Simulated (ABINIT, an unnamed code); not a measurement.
# Cu2WS4 (P-42m): one start, several treatments of the self-energy

Wanted: the gap of Cu2WS4 (P-42m) under several approximations, with cost.

Main program and level: ABINIT 10.8.3; LDA and many-body steps on it, plane waves.

In doubt: a PseudoDojo file used here is known to give poor structures and forces, which bears on pressures, cells, forces and phonons.

## (1) Starting point

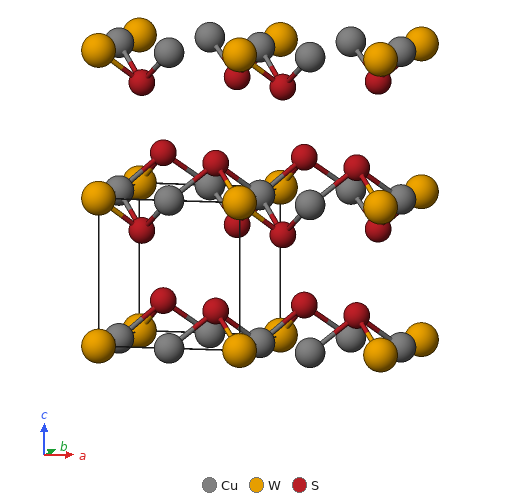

The cell as given, slightly off an axis (copper grey, tungsten orange, sulfur red). 2×1×2 cells are drawn. Bonds to atoms that aren't drawn are left out. Some periodic images of atoms are drawn too.

The cell and positions are those that the Materials Project relaxed with its own functionals (PBE, PBE+U or r2SCAN), kept fixed. Spin-orbit coupling is left out unless a step names it.

## (2) Empty states on the mesh, 2×2×2 mesh, 403 bands

This step: ABINIT 10.8.3; DFT, LDA, plane waves, norm-conserving pseudopotentials.

The sums over transitions need many empty states on a uniform mesh; this step solves for them.

The input, run.abi:

```
acell 3*1.0 Angstrom
rprim 
  5.414008660000 0.000000000000 0.000000000000
  0.000000000000 5.414008660000 0.000000000000
  0.000000000000 0.000000000000 5.483928590000
ntypat 3
znucl 29 74 16
natom 7
typat 1 1 2 3 3 3 3
xred 
  0.000000000000 0.500000000000 0.000000000000
  0.500000000000 0.000000000000 0.000000000000
  0.000000000000 0.000000000000 0.000000000000
  0.238152940000 0.761847060000 0.235190380000
  0.761847060000 0.761847060000 0.764809620000
  0.238152940000 0.238152940000 0.764809620000
  0.761847060000 0.238152940000 0.235190380000
pp_dirpath "pseudos"
pseudos "Cu.upf, W.upf, S.upf"
ecut 38
ngkpt 2 2 2
nshiftk 1
shiftk 0 0 0
kptopt 1
chksymbreak 0
iscf -2
irdden 1
istwfk *1
nband 403
nbdbuf 36
tolwfr 1e-09
nstep 60
prtvol 0
indata_prefix "in"
outdata_prefix "out"
tmpdata_prefix "tmp"
```

On the command line:

```bash
OMP_NUM_THREADS=1 mpirun -n 4 abinit run.abi > log
```

Numbers of over 12 decimals in the logs are rounded to 6 here.

Output:

```text
.Version 10.8.3 of ABINIT. v10.8.2 released Aug 2026.

 Symmetries : space group P-4 2 m (#111); Bravais tP (primitive tetrag.)
[... echo of the input left out ...]
== DATASET  1 ==================================================================
-   mpi_nproc: 4, omp_nthreads: 1 (-1 if OMP is not activated)

--- !DatasetInfo
iteration_state: {dtset: 1, }
dimensions: {natom: 7, nkpt: 6, mband: 403, nsppol: 1, nspinor: 1, nspden: 1, mpw: 12168, }
cutoff_energies: {ecut:  38.0, pawecutdg:  -1.0, }
[...]
3.40816    3.41433    3.41433    3.41731    3.44413    3.44428    3.44440    3.45246
   3.45531    3.45533    3.45592    3.46407    3.48025    3.48034    3.49878    3.50003
   3.52530    3.52769    3.54475
 prteigrs : prtvol=0 or 1, do not print more k-points.

== END DATASET(S) ==============================================================
================================================================================

 -outvars: echo values of variables after computation  --------
            nband         403
             nkpt           6
          spgroup         111
 [... the other variables as echoed above ...]

 Calculation completed.
```

Wall time 13 min (4 MPI ranks of Intel Xeon 6975P-C (Granite Rapids), shared host); peak memory 0.88 GiB; 51 min of CPU time.

Numbers from this step:

```
gap                                                           : 1.373 eV
k of the valence top                                          : 0.5, 0.5, 0.5
k of the conduction bottom                                    : 0.5, 0, 0
least direct gap                                              : 1.735 eV
k points computed                                             : 6
lowest point of the top converged band, above the valence top : 85.3806 eV
```

On this mesh the gap is 1.373 eV.

The density comes from a self-consistent run that is not shown.

## (3) Screening, 2×2×2 mesh, 172 bands, screening to 141.5 eV

The RPA dielectric matrix is built and inverted for each q.

This step: RPA screening on LDA, plane waves, norm-conserving pseudopotentials.

Changes to run.abi since step 2:

```diff
@@ -25,10 +25,11 @@
 chksymbreak 0
-iscf -2
-irdden 1
 istwfk *1
-nband 403
-nbdbuf 36
-tolwfr 1e-09
-nstep 60
-prtvol 0
+occopt 1
+irdwfk 1
+optdriver 3
+nband 172
+ecuteps 5.2
+inclvkb 2
+awtr 1
+symchi 1
 indata_prefix "in"
```

Output:

```text
.Version 10.8.3 of ABINIT. v10.8.2 released Aug 2026.

 Symmetries : space group P-4 2 m (#111); Bravais tP (primitive tetrag.)
[... echo of the input left out ...]
== DATASET  1 ==================================================================
-   mpi_nproc: 4, omp_nthreads: 1 (-1 if OMP is not activated)

--- !DatasetInfo
iteration_state: {dtset: 1, }
dimensions: {natom: 7, nkpt: 6, mband: 172, nsppol: 1, nspinor: 1, nspden: 1, mpw: 12168, }
cutoff_energies: {ecut:  38.0, pawecutdg:  -1.0, }
electrons: {nelect:   7.60000000E+01, charge:   0.00000000E+00, occopt:   1.00000000E+00, tsmear:   1.00000000E-02, }

 SCREENING: Calculation of the susceptibility and dielectric matrices

 Based on a program developped by R.W. Godby, V. Olevano, G. Onida, and L. Reining.
 Incorporated in ABINIT by V. Olevano, G.-M. Rignanese, and M. Torrent.
.Using double precision arithmetic ; gwpc =  8

[... cell and pseudopotentials left out ...]
--------------------------------------------------------------------------------

 ==== K-mesh for the wavefunctions ====
 Number of points in the irreducible wedge :     6
[... list of points left out ...]
 Together with  8 symmetry operations and time-reversal symmetry
 yields     8 points in the full Brillouin Zone.

 ==== Q-mesh for the screening function ====
 Number of points in the irreducible wedge :     6
[... list of points left out ...]
 Together with  8 symmetry operations and time-reversal symmetry
 yields     8 points in the full Brillouin Zone.

 setmesh: FFT mesh size selected  =    40x   40x   40
          total number of points  =        64000

 vcoul_init : cutoff-mode = AUXILIARY_FUNCTION
 q-points for optical limit:   1
     1)      0.000010    0.000020    0.000030

- screening: taking advantage of time-reversal symmetry
- Maximum band index for partially occupied states nbvw = 38
- Remaining bands to be divided among processors   nbcw = 134
- Number of bands treated by each node ~33

 Number of electrons calculated from density =   76.0000; Expected =   76.0000
 average of density, n =  0.070063
 r_s =    1.5048
 omega_plasma =   25.5328 [eV]

 calculating chi0 at frequencies [eV] :
  1    0.000000E+00    0.000000E+00
  2    0.000000E+00    2.553285E+01

--------------------------------------------------------------------------------
  q-point number  1        q = ( 0.000000, 0.000000, 0.000000) [r.l.u.]
--------------------------------------------------------------------------------
[... chi0 elements left out ...]
 For q-point:  0.000010 0.000020 0.000030
  dielectric constant =   4.9426
  dielectric constant without local fields =   7.3640

  Average fulfillment of the sum rule on Im[epsilon] for q-point    1 :     45.90  [%]
[... wings left out ...]
  q-point number  2        q = ( 0.500000, 0.000000, 0.000000) [r.l.u.]
--------------------------------------------------------------------------------
[... chi0 elements left out ...]
  Average fulfillment of the sum rule on Im[epsilon] for q-point    2 :     50.32  [%]

 [... 4 further q-points ...]
```

Wall time 2.9 min (4 MPI ranks); peak memory 3 GiB; 11 min of CPU time.

Numbers from this step:

- ε∞ with local fields, on this mesh, along the program's q direction: 4.943
- the same without local fields: 7.364
- plasma frequency: 25.53 eV
- plane waves in the screening matrix: 619

Local fields lower ε∞ by 33 %. On a Γ-centred mesh this coarse the value itself is usually too large, while a short band sum pulls it down.

## (4) G0W0, Godby-Needs plasmon pole

The self-energy is evaluated for the states that the input lists, and the levels follow from it, in one-shot runs by the linearised quasiparticle equation.

This step: G0W0 on LDA, plane waves, norm-conserving pseudopotentials.

Changes to run.abi since step 3:

```diff
@@ -28,8 +28,19 @@
 irdwfk 1
-optdriver 3
+optdriver 4
 nband 172
+gwcalctyp 0
+ecutsigx 38
+symsigma 1
+nkptgw 3
+kptgw 
+  0.5000000000 0.5000000000 0.5000000000
+  0.5000000000 0.0000000000 0.0000000000
+  0.0000000000 0.0000000000 0.0000000000
+bdgw 
+  36 40
+  37 40
+  36 40
 ecuteps 5.2
-inclvkb 2
-awtr 1
-symchi 1
+irdscr 1
+ppmodel 1
 indata_prefix "in"
```

Output:

```text
.Version 10.8.3 of ABINIT. v10.8.2 released Aug 2026.

 Symmetries : space group P-4 2 m (#111); Bravais tP (primitive tetrag.)
[... echo of the input left out ...]
== DATASET  1 ==================================================================
-   mpi_nproc: 4, omp_nthreads: 1 (-1 if OMP is not activated)

--- !DatasetInfo
iteration_state: {dtset: 1, }
dimensions: {natom: 7, nkpt: 6, mband: 172, nsppol: 1, nspinor: 1, nspden: 1, mpw: 12168, }
cutoff_energies: {ecut:  38.0, pawecutdg:  -1.0, }
electrons: {nelect:   7.60000000E+01, charge:   0.00000000E+00, occopt:   1.00000000E+00, tsmear:   1.00000000E-02, }

 SIGMA: Calculation of the GW corrections

 Based on a program developped by R.W. Godby, V. Olevano, G. Onida, and L. Reining.
 Incorporated in ABINIT by V. Olevano, G.-M. Rignanese, and M. Torrent.
.Using double precision arithmetic ; gwpc =  8

[... cell and pseudopotentials left out ...]
--------------------------------------------------------------------------------

 ==== K-mesh for the wavefunctions ====
 Number of points in the irreducible wedge :     6
[... list of points left out ...]
 Together with  8 symmetry operations and time-reversal symmetry
 yields     8 points in the full Brillouin Zone.

 ==== Q-mesh for screening function ====
 Number of points in the irreducible wedge :     6
[... list of points left out ...]
 Together with  8 symmetry operations and time-reversal symmetry
 yields     8 points in the full Brillouin Zone.

 vcoul_init : cutoff-mode = AUXILIARY_FUNCTION
 q-points for optical limit:   1
     1)      0.000010    0.000020    0.000030
 setmesh: FFT mesh size selected  =    60x   60x   60
          total number of points  =       216000

 Number of electrons calculated from density =   76.0000; Expected =   76.0000
 average of density, n =  0.070063
 r_s =    1.5048
 omega_plasma =   25.5328 [eV]

 === KS Band Gaps ===
  >>>> For spin  1
   Minimum direct gap =   1.7352 [eV], located at k-point      :   0.5000  0.0000  0.0000
   Fundamental gap    =   1.3733 [eV], Top of valence bands at :   0.5000  0.5000  0.5000
                                       Bottom of conduction at :   0.5000  0.0000  0.0000
 SIGMA fundamental parameters:
 PLASMON POLE MODEL  1
 number of plane-waves for SigmaX                12149
 number of plane-waves for SigmaC and W            619
 number of plane-waves for wavefunctions         12149
 number of bands                                   172
 number of independent spin polarizations            1
 number of spinorial components                      1
 number of k-points in IBZ                           6
 number of q-points in IBZ                           6
 number of symmetry operations                       8
 number of k-points in BZ                            8
 number of q-points in BZ                            8
 number of frequencies for dSigma/dE                 9
 frequency step for dSigma/dE [eV]                0.25
 number of omega for Sigma on real axis              0
 max omega for Sigma on real axis  [eV]           0.00
 zcut for avoiding poles [eV]                     0.10

 EPSILON^-1 parameters (SCR file):
 dimension of the eps^-1 matrix on file            619
 dimension of the eps^-1 matrix used               619
 number of plane-waves for wavefunctions         12149
 number of bands                                   172
 number of q-points in IBZ                           6
 number of frequencies                               2
 number of real frequencies                          1
 number of imag frequencies                          1

 matrix elements of self-energy operator (all in [eV])

 Perturbative Calculation

--- !SelfEnergy_ee
iteration_state: {dtset: 1, }
kpoint     : [   0.500,    0.500,    0.500, ]
spin       : 1
KS_gap     :    2.184
QP_gap     :    3.523
Delta_QP_KS:    1.340
data: !SigmaeeData |
     Band     E0 <VxcDFT>   SigX SigC(E0)      Z dSigC/dE  Sig(E)    E-E0       E
       36   3.515 -19.428 -23.314   3.564   0.756  -0.323 -19.671  -0.243   3.271
       37   3.515 -19.428 -23.314   3.564   0.756  -0.323 -19.671  -0.243   3.271
       38   3.524 -21.296 -25.545   4.024   0.753  -0.328 -21.465  -0.169   3.354
       39   5.707 -17.164 -13.204  -2.456   0.778  -0.285 -15.994   1.170   6.878
       40   5.717 -15.565 -11.200  -2.840   0.781  -0.281 -14.374   1.190   6.908

--- !SelfEnergy_ee
iteration_state: {dtset: 1, }
kpoint     : [   0.500,    0.000,    0.000, ]
spin       : 1
KS_gap     :    1.735
QP_gap     :    3.164
Delta_QP_KS:    1.429
data: !SigmaeeData |
     Band     E0 <VxcDFT>   SigX SigC(E0)      Z dSigC/dE  Sig(E)    E-E0       E
       37   3.056 -20.041 -24.382   4.052   0.752  -0.329 -20.258  -0.217   2.839
[...]
--- !SelfEnergy_ee
iteration_state: {dtset: 1, }
kpoint     : [   0.000,    0.000,    0.000, ]
spin       : 1
KS_gap     :    1.966
QP_gap     :    3.422
Delta_QP_KS:    1.455
data: !SigmaeeData |
     Band     E0 <VxcDFT>   SigX SigC(E0)      Z dSigC/dE  Sig(E)    E-E0       E
[...]
38   3.097 -21.749 -26.254   4.364   0.748  -0.337 -21.854  -0.106   2.991
       39   5.063 -17.274 -12.934  -2.614   0.782  -0.279 -15.925   1.349   6.413
       40   5.239 -19.478 -15.276  -2.366   0.777  -0.286 -18.050   1.427   6.666

== END DATASET(S) ==============================================================
================================================================================

 -outvars: echo values of variables after computation  --------
           etotal      0.0000000000E+00
            nband         172
             nkpt           6
          spgroup         111
 [... the other variables as echoed above ...]

 Calculation completed.
```

Run time: 55 s. Hardware: 4 MPI ranks; peak memory 2.2 GiB.

This step gave:

```
G0W0 gap on the points computed              : 2.716 eV
starting gap on the mesh                     : 1.373 eV
k of the valence top                         : 0.5, 0.5, 0.5
k of the conduction bottom                   : 0.5, 0, 0
Z at the valence top                         : 0.753
Z at the conduction bottom                   : 0.785
least direct G0W0 gap on the computed points : 3.164 eV
```

The gap on the mesh goes from 1.37 eV to 2.72 eV, a correction of +1.34 eV.

## (5) G0W0, Engel-Farid plasmon pole

Changes to run.abi since step 4:

```diff
@@ -44,3 +44,3 @@
 irdscr 1
-ppmodel 1
+ppmodel 4
 indata_prefix "in"
```

Output:

```text
.Version 10.8.3 of ABINIT. v10.8.2 released Aug 2026.

 Symmetries : space group P-4 2 m (#111); Bravais tP (primitive tetrag.)
[... echo of the input left out ...]
== DATASET  1 ==================================================================
-   mpi_nproc: 4, omp_nthreads: 1 (-1 if OMP is not activated)

--- !DatasetInfo
iteration_state: {dtset: 1, }
dimensions: {natom: 7, nkpt: 6, mband: 172, nsppol: 1, nspinor: 1, nspden: 1, mpw: 12168, }
cutoff_energies: {ecut:  38.0, pawecutdg:  -1.0, }
electrons: {nelect:   7.60000000E+01, charge:   0.00000000E+00, occopt:   1.00000000E+00, tsmear:   1.00000000E-02, }

 SIGMA: Calculation of the GW corrections

 Based on a program developped by R.W. Godby, V. Olevano, G. Onida, and L. Reining.
 Incorporated in ABINIT by V. Olevano, G.-M. Rignanese, and M. Torrent.
.Using double precision arithmetic ; gwpc =  8

[... cell and pseudopotentials left out ...]
--------------------------------------------------------------------------------

 ==== K-mesh for the wavefunctions ====
 Number of points in the irreducible wedge :     6
[... list of points left out ...]
 Together with  8 symmetry operations and time-reversal symmetry
 yields     8 points in the full Brillouin Zone.

 ==== Q-mesh for screening function ====
 Number of points in the irreducible wedge :     6
[... list of points left out ...]
 Together with  8 symmetry operations and time-reversal symmetry
 yields     8 points in the full Brillouin Zone.

 vcoul_init : cutoff-mode = AUXILIARY_FUNCTION
 q-points for optical limit:   1
     1)      0.000010    0.000020    0.000030
 setmesh: FFT mesh size selected  =    60x   60x   60
          total number of points  =       216000

 Number of electrons calculated from density =   76.0000; Expected =   76.0000
[...]
number of plane-waves for wavefunctions         12149
 number of bands                                   172
 number of q-points in IBZ                           6
 number of frequencies                               2
 number of real frequencies                          1
 number of imag frequencies                          1

 matrix elements of self-energy operator (all in [eV])

 Perturbative Calculation

--- !SelfEnergy_ee
iteration_state: {dtset: 1, }
kpoint     : [   0.500,    0.500,    0.500, ]
spin       : 1
KS_gap     :    2.184
QP_gap     :    3.553
Delta_QP_KS:    1.369
data: !SigmaeeData |
     Band     E0 <VxcDFT>   SigX SigC(E0)      Z dSigC/dE  Sig(E)    E-E0       E
       36   3.515 -19.428 -23.314   3.506   0.777  -0.286 -19.723  -0.295   3.219
       37   3.515 -19.428 -23.314   3.506   0.777  -0.286 -19.723  -0.295   3.219
       38   3.524 -21.296 -25.545   3.996   0.778  -0.286 -21.493  -0.197   3.327
[...]
--- !SelfEnergy_ee
iteration_state: {dtset: 1, }
kpoint     : [   0.500,    0.000,    0.000, ]
spin       : 1
KS_gap     :    1.735
QP_gap     :    3.231
Delta_QP_KS:    1.495
data: !SigmaeeData |
     Band     E0 <VxcDFT>   SigX SigC(E0)      Z dSigC/dE  Sig(E)    E-E0       E
[...]
--- !SelfEnergy_ee
iteration_state: {dtset: 1, }
kpoint     : [   0.000,    0.000,    0.000, ]
spin       : 1
KS_gap     :    1.966
QP_gap     :    3.471
Delta_QP_KS:    1.504
data: !SigmaeeData |
     Band     E0 <VxcDFT>   SigX SigC(E0)      Z dSigC/dE  Sig(E)    E-E0       E
[...]
39   5.063 -17.274 -12.934  -2.608   0.798  -0.252 -15.891   1.384   6.447
       40   5.239 -19.478 -15.276  -2.314   0.796  -0.256 -17.974   1.504   6.743

== END DATASET(S) ==============================================================
================================================================================

 -outvars: echo values of variables after computation  --------
           etotal      0.0000000000E+00
            nband         172
             nkpt           6
          spgroup         111
 [... the other variables as echoed above ...]

 Calculation completed.
```

The job ended after 28 s (4 MPI ranks; peak memory 2 GiB).

This step gave:

| Item | Value |
| --- | --- |
| G0W0 gap on the points computed | 2.75 eV |
| starting gap on the mesh | 1.373 eV |
| k of the valence top | 0.5, 0.5, 0.5 |
| k of the conduction bottom | 0.5, 0, 0 |
| Z at the valence top | 0.778 |
| Z at the conduction bottom | 0.801 |
| least direct G0W0 gap on the computed points | 3.23 eV |

Against G0W0 in ABINIT (2×2×2 mesh, 172 bands, screening to 141.5 eV, Godby-Needs plasmon pole), the gap moves by +0.034 eV.

## (6) G0W0, Hybertsen-Louie plasmon pole

Changes to run.abi since step 5:

```diff
@@ -44,3 +44,3 @@
 irdscr 1
-ppmodel 4
+ppmodel 2
 indata_prefix "in"
```

Output:

```text
.Version 10.8.3 of ABINIT. v10.8.2 released Aug 2026.

 Symmetries : space group P-4 2 m (#111); Bravais tP (primitive tetrag.)
[... echo of the input left out ...]
== DATASET  1 ==================================================================
-   mpi_nproc: 4, omp_nthreads: 1 (-1 if OMP is not activated)

--- !DatasetInfo
iteration_state: {dtset: 1, }
dimensions: {natom: 7, nkpt: 6, mband: 172, nsppol: 1, nspinor: 1, nspden: 1, mpw: 12168, }
cutoff_energies: {ecut:  38.0, pawecutdg:  -1.0, }
[...]
Band     E0 <VxcDFT>   SigX SigC(E0)      Z dSigC/dE  Sig(E)    E-E0       E
[...]
39   5.063 -17.274 -12.934  -2.763   0.852  -0.174 -15.931   1.343   6.407
       40   5.239 -19.478 -15.276  -2.462   0.850  -0.176 -17.999   1.479   6.718

== END DATASET(S) ==============================================================
================================================================================

 -outvars: echo values of variables after computation  --------
           etotal      0.0000000000E+00
            nband         172
             nkpt           6
          spgroup         111
 [... the other variables as echoed above ...]

 Calculation completed.
```

Wall time 53 s (4 MPI ranks); peak memory 2.1 GiB.

Numbers from this step:

```yaml
g0w0_gap_on_the_points_computed: 2.981 eV
starting_gap_on_the_mesh: 1.373 eV
k_of_the_valence_top: 0.5, 0.5, 0.5
k_of_the_conduction_bottom: 0.5, 0, 0
least_direct_g0w0_gap_on_the_computed_points: 3.443 eV
```

Against G0W0 in ABINIT (2×2×2 mesh, 172 bands, screening to 141.5 eV, Godby-Needs plasmon pole), the gap moves by +0.265 eV.

(Part 1 of 2 ends here.)

[Paths, hosts, dates, memory and timing lines, banners, echoed tables and standing remarks are left out of the program output.]

[Logs are printed without paths, hosts, clocks, repeated set-up lines and the standing remarks that a program may print on its own settings, such as how far it seeks lower states.]

[Runs of the session that timed out or met a known fault of the program may be left out.]

[Hosts, paths, dates, database ids (printed as entryN), source tags and the programs' standing remarks are cut or masked in the printed files.]

[G0W0 gaps are taken among the corrected bands and points alone; a level outside them can change the order at an edge.]

[Where the unnamed code stands beside ABINIT at settings called matched, ABINIT's density can come from a denser mesh and the files from another edition; pairs whose starting gaps differed by over 0.03 eV were left out, so agreement reads better than it is.]
